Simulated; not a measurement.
# Cd5Te2Se3: the cost of one run

Computed with an electronic-structure code (DFT PBE, scalar-relativistic, plane waves, PAW, unless a step's input says otherwise).

**1. Starting point**

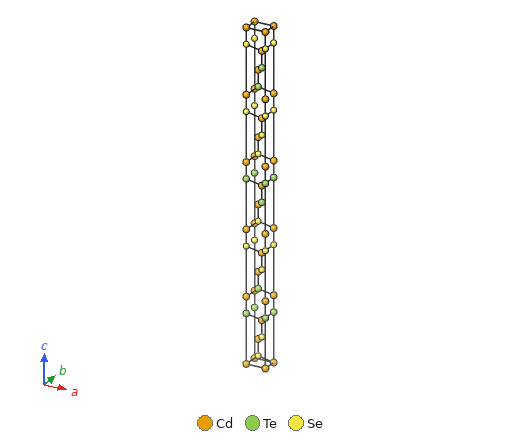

The starting structure, seen slightly off an axis (cadmium amber, tellurium green, selenium yellow). Atoms on the faces are drawn again on the opposite ones. The cell drawn here is the conventional one.

Structure file:

```
Cd Te Se
1.0
     2.13148    1.23061   17.40345
    -2.13148    1.23061   17.40345
     0.00000   -2.46122   17.40345
Cd Te Se
5 2 3
Cartesian
  0.0000 0.0000 0.0000
  0.0000 0.0000 20.8841
  0.0000 0.0000 41.7683
  0.0000 0.0000 10.4421
  0.0000 0.0000 31.3262
  0.0000 0.0000 23.4947
  0.0000 0.0000 44.3788
  0.0000 0.0000 2.6105
  0.0000 0.0000 13.0526
  0.0000 0.0000 33.9367
```

The start is an ordering of an alloy on its end members' structure types: elements ordered on the sites of the CdTe type, Se/Te on Te (R3m, No. 160).

**2. Probe: one point on a coarse mesh**

Contents of input.yaml:

```yaml
crystal:
  lattice:
    - [2.13147888, 1.23060991, 17.40345218]
    - [-2.13147888, 1.23060991, 17.40345218]
    - [0.0, -2.46121981, 17.40345218]
  atoms:
    - { symbol: Cd, position: [0.0, 0.0, 0.0] }
    - { symbol: Cd, position: [0.4, 0.4, 0.4] }
    - { symbol: Cd, position: [0.8, 0.8, 0.8] }
    - { symbol: Cd, position: [0.2, 0.2, 0.2] }
    - { symbol: Cd, position: [0.6, 0.6, 0.6] }
    - { symbol: Te, position: [0.45, 0.45, 0.45] }
    - { symbol: Te, position: [0.85, 0.85, 0.85] }
    - { symbol: Se, position: [0.05, 0.05, 0.05] }
    - { symbol: Se, position: [0.25, 0.25, 0.25] }
    - { symbol: Se, position: [0.65, 0.65, 0.65] }
basis:
  ecutwfc: 420
kpoints:
  mp_grid: { grid: [6, 6, 6] }
hamiltonian:
  xc: pbe
scf:
  occupations: { method: gaussian, width: 0.1 }
  lower_state_search: "off"
output:
  forces: true
  stress: true
  eigenvalues: true
```

Command:

```bash
dft run input.yaml --threads 4 --pin off --max-ram 8192MiB --backend cpu --events-out ev --progress --plain --runs-dir out
```

What time and memory should one allow on 4 threads of Intel Xeon at 2.50GHz (Skylake/Cascade Lake), shared host?

About 30 s, with a peak of 1.3 GiB.
